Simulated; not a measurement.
**Run report: BaAlSiH, single-point calculation**

BaAlSiH (P3m1, 4 atoms in the cell), computed with DFT, PBEsol, all-electron LAPW, scalar-relativistic; levels at fixed fractional wave vectors of a strained or displaced cell, no spin polarisation.

The structure derives from a Materials Project entry. It belongs to a series of runs on one base structure; here: film at in-plane strain +0.01. Figures and captions count atoms from 1; the log counts them from 0 in places.

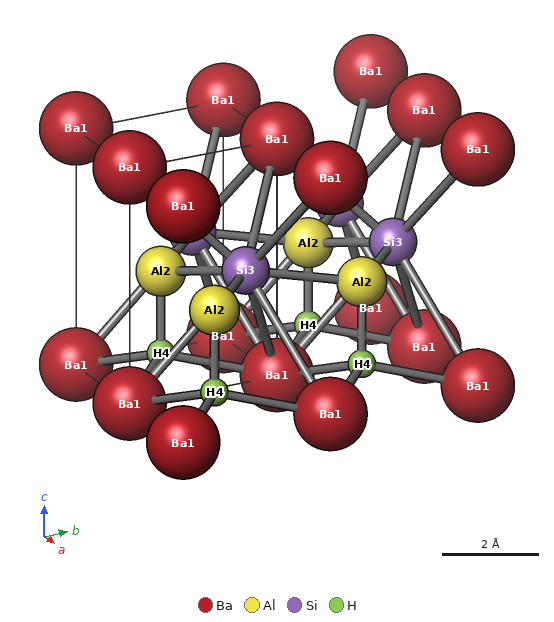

*The structure as given in the input (ball-and-stick view of the cell of the calculation, repeated 2 × 2 × 1, seen slightly off an axis; atoms are numbered from 1 in the order of the input).*

Input:
```yaml
crystal:
  lattice:
    - [4.34227063048, 0.0, 0.0]
    - [-2.17113531524, 3.76051667611, 0.0]
    - [0.0, 0.0, 5.02301714545]
  atoms:
    - { symbol: Ba, position: [0.0, 0.0, 0.005528562897] }
    - { symbol: Al, position: [0.666666666667, 0.333333333333, 0.470533483867] }
    - { symbol: Si, position: [0.333333333333, 0.666666666667, 0.543872677093] }
    - { symbol: H, position: [0.666666666667, 0.333333333333, 0.122966276144] }
kpoints:
  mp_grid: { grid: [6, 6, 4] }
scf:
  occupations: { method: fixed }
  convergence: { dr2_threshold: 1.0e-10 }
hamiltonian:
  xc: pbesol
  pseudopotentials: { kind: all_electron, lapw: { basis_error: 0.0005 } }
output:
  forces: true
  stress: true
  eigenstates:
    kpoints:
      - [0.0, 0.0, 0.0]
      - [0.545949712, -0.545949712, -0.171628679]
      - [0.0, 0.545949712, -0.171628679]
      - [0.545949712, 0.0, 0.171628679]
      - [0.0, 0.0, 0.5]
      - [-0.5, 0.0, 0.0]
      - [-0.5, 0.5, 0.0]
      - [0.0, -0.5, 0.0]
      - [-0.5, 0.0, -0.5]
      - [-0.5, 0.5, 0.5]
      - [0.0, -0.5, 0.5]
  eigenvalues: true
```

Run on 1 thread of Intel Xeon @ 2.90GHz (Ice Lake), 64 GiB of memory available, shared host.

Command:
```bash
dft run input.yaml --threads 1 --pin off --max-ram 3072MiB --backend cpu --events-out ev --progress --plain --runs-dir out
```

The program's output:
```
LAPW: plane waves up to 9.186 Å⁻¹, error target 5.0e-4 eV per atom; small_component_spin mean_spin; H in spheres of 0.661 Å, 1 of its electrons in bands, Dirac shells []; Al in spheres of 1.085 Å, 11 of its electrons in bands, Dirac shells []; Si in spheres of 1.269 Å, 12 of its electrons in bands, Dirac shells []; Ba in spheres of 1.269 Å, 28 of its electrons in bands, Dirac shells [] (how accurate: hamiltonian.pseudopotentials.lapw.basis_error, Limitations)
Engine: dft, x86_64-unknown-linux-gnu
Pseudopotentials: kind: all_electron
Pseudopotential: Ba, LAPW, valence charge 28, lapw/all_electron/scalar/gaussian/Ba, Koelling and Harmon's equation, gaussian nucleus
Pseudopotential: Al, LAPW, valence charge 11, lapw/all_electron/scalar/gaussian/Al, Koelling and Harmon's equation, gaussian nucleus
Pseudopotential: Si, LAPW, valence charge 12, lapw/all_electron/scalar/gaussian/Si, Koelling and Harmon's equation, gaussian nucleus
Pseudopotential: H, LAPW, valence charge 1, lapw/all_electron/scalar/gaussian/H, Koelling and Harmon's equation, gaussian nucleus
Functional definition: PBEsol
  exchange = pbesol_x
  correlation = pbesol_c
davidson cushion auto → on  (no smearing: the cushion is to keep the highest requested band from converging to the state above it; pin scf.eigensolver.cushion to override)
Crystal: 4 atoms, lattice volume = 82.022 Å³
Basis set: ecut = 321.46410720200436 eV, 1083 PW (Γ), exchange–correlation at level 2
Bands: 32, of which v1, the nominal top of the filled ones, is band 26 counted from 1 (25 counted from 0)
Symmetry: 6 space group operations
Space group: P3m1 (ITA 156), of the structure as read, at distance tolerance 4.3e-5 Å
k-points: 24 of 144 (time reversal used)
Non-local potential: Ba, projectors of the file, none
Non-local potential: Al, projectors of the file, none
Non-local potential: Si, projectors of the file, none
Non-local potential: H, projectors of the file, none
Initial density: superposition of atomic densities (chi_scale 0.1, normalization cell, long waves kept (reshape's long-wave potential 0.00 eV rms))
Initial wavefunctions: plane waves of lowest kinetic energy (no species holds an atomic orbital)
Functional: x = pbesol(κ = 0.804, μ = 0.12345679012345678), c = pbesol(β = 0.046)
iter 1 solved again at ethr=2.61e-3 eV; its pass at ethr=1.00e-1 eV (dr2=1.36e0 eV) is discarded
SCF iter   1: F=—  HF=-235775.999470 eV  |F-HF|=—  |Δ(HF+E_count)|=         —  Δρ=3.54e-2  dr2=1.36e0  ethr=2.61e-3  ⟨swp⟩=2.0  Hψ=5371  notcnv=0
preconditioner: auto → Resta (q_TF=auto, 2.529 Å⁻¹)  ε∞=3.4  [insulator: Δε(μ)=1.138 eV  Ē_g=10.605 eV  n_scr=22 (ndim 8)  ℏωp=16.4 eV  f_vac=0.000  ε∞_Penn≈3.4]
SCF iter   2: F=—  HF=-235775.592748 eV  |F-HF|=—  |Δ(HF+E_count)|=   4.07e-1  Δρ=1.79e-2  dr2=3.56e-1  ethr=2.61e-3  ⟨swp⟩=3.0  Hψ=2463  notcnv=0
iter 3 solved again at ethr=2.00e-5 eV; its pass at ethr=6.85e-4 eV (dr2=1.04e-2 eV) is discarded
SCF iter   3: F=—  HF=-235775.484772 eV  |F-HF|=—  |Δ(HF+E_count)|=   1.08e-1  Δρ=3.09e-3  dr2=1.04e-2  ethr=2.00e-5  ⟨swp⟩=2.3  Hψ=4294  notcnv=0  defer=1
SCF iter   4: F=—  HF=-235775.486053 eV  |F-HF|=—  |Δ(HF+E_count)|=         —  Δρ=6.44e-4  dr2=5.86e-4  ethr=2.00e-5  ⟨swp⟩=3.1  Hψ=2527  notcnv=0
the basis was enlarged: its passes take 284.5 KiB over the memory plan, 1 of 1 planned eigensolver slots
SCF iter   5: F=—  HF=-235775.485530 eV  |F-HF|=—  |Δ(HF+E_count)|=   5.23e-4  Δρ=2.26e-4  dr2=5.99e-5  ethr=1.13e-6  ⟨swp⟩=3.5  Hψ=2638  notcnv=0
SCF iter   6: F=—  HF=-235775.485553 eV  |F-HF|=—  |Δ(HF+E_count)|=   2.27e-5  Δρ=7.08e-5  dr2=5.62e-6  ethr=1.15e-7  ⟨swp⟩=3.0  Hψ=2635  notcnv=0
SCF iter   7: F=—  HF=-235775.485550 eV  |F-HF|=—  |Δ(HF+E_count)|=   2.05e-6  Δρ=2.24e-5  dr2=5.77e-7  ethr=1.08e-8  ⟨swp⟩=3.2  Hψ=2606  notcnv=0
SCF iter   8: F=—  HF=-235775.485550 eV  |F-HF|=—  |Δ(HF+E_count)|=   2.31e-8  Δρ=6.22e-6  dr2=3.67e-8  ethr=1.11e-9  ⟨swp⟩=3.0  Hψ=2605  notcnv=0
SCF iter   9: F=—  HF=-235775.485550 eV  |F-HF|=—  |Δ(HF+E_count)|=   4.34e-9  Δρ=1.62e-6  dr2=2.75e-9  ethr=7.06e-11  ⟨swp⟩=3.1  Hψ=2583  notcnv=0
SCF iter  10: F=—  HF=-235775.485550 eV  |F-HF|=—  |Δ(HF+E_count)|=   1.75e-9  Δρ=5.73e-7  dr2=3.51e-10  ethr=5.40e-12 (applied; sched 5.28e-12)  ⟨swp⟩=3.0  Hψ=2532  notcnv=0
SCF iter  11: F=-235775.485550 eV  HF=-235775.485550 eV  |F-HF|=2.91e-11  |Δ(HF+E_count)|=  3.78e-10  Δρ=1.36e-7  dr2=2.01e-11  ethr=5.05e-12 (applied; sched 1.00e-12)  ⟨swp⟩=2.0  Hψ=2400  notcnv=0
SCF 1 converged in 11 iterations: F = -235775.485550 eV  dr2 = 2.01e-11
```

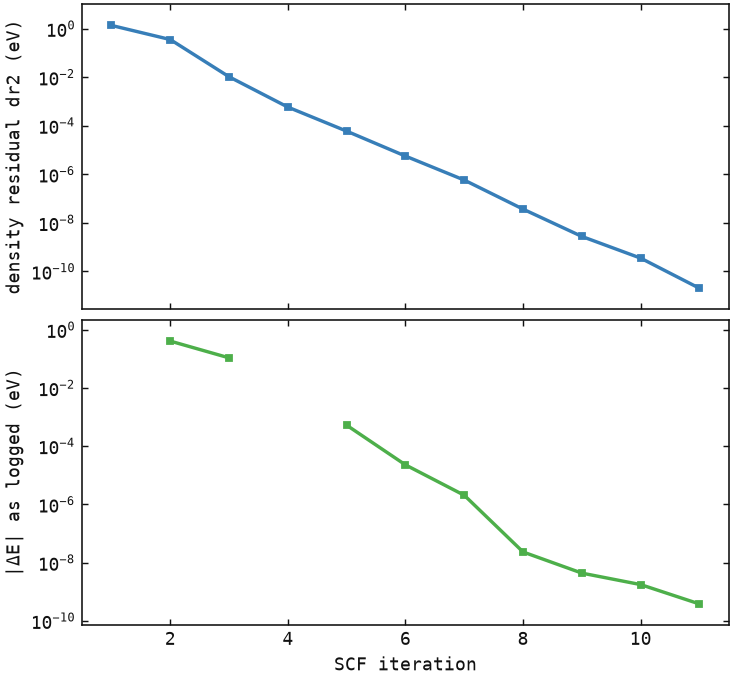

*Convergence of the self-consistent field: density residual dr2 and size of the energy change against the SCF iteration.*

The residual falls at every step.

```
NSCF: frozen V_eff on 11 k-points
SCF converged after 11 iterations
Free energy (F): -235775.485550 eV
Harris-Foulkes:  -235775.485550 eV  (|F-HF|=2.91e-11)
Internal energy: -235775.485550 eV  (E = F + TS)
E sigma→0 (E₀):  -235775.485550 eV
Fermi energy:    9.260716 eV
--- Per-component energies (eV) ---
  E_band       = -3414.260676
  E_kinetic    = 250285.714609
  E_xc         = -6362.712850
  E_electrostatic = -479698.487310  (all electrons and nuclei)
  E_smearing   = -0.000000  (= −TS)
  E_closure    = 0.000000  (closes the sum)
  E_atoms      = -235758.200508  (free atoms, spherical and without spin; not in F)
  Σ components = -235775.485550   (vs F -235775.485550, Δ=0.00e0)
  Basis errors (estimates in eV, not in F): energy 2.2e-4 per atom: plane waves 2.0e-4 (1.2e-4 summed), levels above the bands 0.0e0, relativity 2.3e-8, radial functions 1.9e-5, core shells 1.6e-9; eigenvalues (radial functions only) 7.6e-6; not estimated: angular momenta, meshes, grids; target (lapw.basis_error) 5.0e-4; muffin-tin radii H 0.661 Å, Al 1.085 Å, Si 1.269 Å, Ba 1.269 Å
--- Forces (eV/Å), atoms counted from 1 ---
  atom   1  Ba     0.00000000     0.00000000    -0.00097502
  atom   2  Al     0.00000000     0.00000000    -0.00343937
  atom   3  Si     0.00000000    -0.00000000     0.00071243
  atom   4  H      0.00000000    -0.00000000     0.00370176
  max |Σ_I F_I| component: 1.96e-7 eV/Å
--- Stress (GPa, compression-positive) ---
       -1.362569       0.000000       0.000000
        0.000000      -1.362569      -0.000000
        0.000000      -0.000000      -0.015200
  P = ⅓ Tr σ = -0.9134 GPa (-9.134 kbar)
--- Band table (eV; the first three rows and the last of 24) ---
  k-point 0: bands = ["-227.3036", "-164.5263", "-164.5162", "-164.5162", "-123.4300", "-93.2801", "-79.7105", "-79.7105", "-79.6891", "-73.4541", "-73.4492", "-73.4492", "-73.4417", "-73.4417", "-54.9710", "-54.9512", "-54.9512", "-17.7950", "-3.2129", "-2.8264", "-2.8264", "0.4380", "5.2654", "8.5587", "8.5587", "8.5869", "10.3675", "12.2049", "12.2049", "13.5368", "13.5368", "13.7830"]
  k-point 1: bands = ["-227.3036", "-164.5263", "-164.5162", "-164.5162", "-123.4300", "-93.2801", "-79.7105", "-79.7105", "-79.6891", "-73.4541", "-73.4492", "-73.4492", "-73.4417", "-73.4417", "-54.9710", "-54.9512", "-54.9512", "-17.7923", "-3.3961", "-2.8197", "-2.8197", "0.9179", "4.7268", "8.7277", "8.7277", "8.8720", "10.7225", "11.3053", "11.3053", "12.4952", "12.4952", "12.8016"]
  k-point 2: bands = ["-227.3036", "-164.5263", "-164.5162", "-164.5162", "-123.4300", "-93.2801", "-79.7105", "-79.7105", "-79.6891", "-73.4541", "-73.4491", "-73.4491", "-73.4417", "-73.4417", "-54.9710", "-54.9512", "-54.9512", "-17.7896", "-3.5556", "-2.8130", "-2.8130", "1.4894", "4.0975", "8.9396", "8.9396", "9.2607", "10.8431", "10.8431", "10.9500", "11.7392", "11.7392", "12.5645"]
  k-point 23: bands = ["-227.3036", "-164.5263", "-164.5162", "-164.5162", "-123.4300", "-93.2801", "-79.7105", "-79.7105", "-79.6891", "-73.4541", "-73.4492", "-73.4492", "-73.4416", "-73.4416", "-54.9710", "-54.9512", "-54.9512", "-17.7343", "-3.3647", "-3.2146", "-3.1984", "2.4193", "3.4199", "6.2273", "7.0418", "8.7814", "12.3732", "13.2778", "13.6222", "14.1574", "14.3470", "14.6227"]
```

Summary:

```tsv
quantity	value
outcome	converged
space group (tolerance 0.01 Å)	P3m1 (156)
electrons in bands (core shells apart)	52
free energy	−235775.4856 eV
Fermi energy	9.261 eV
gap on the k-point mesh	0.67 eV
pressure	−0.91 GPa
largest force (length of the vector)	0.004 eV/Å
wall time	35 s
peak memory	0.41 GiB
```
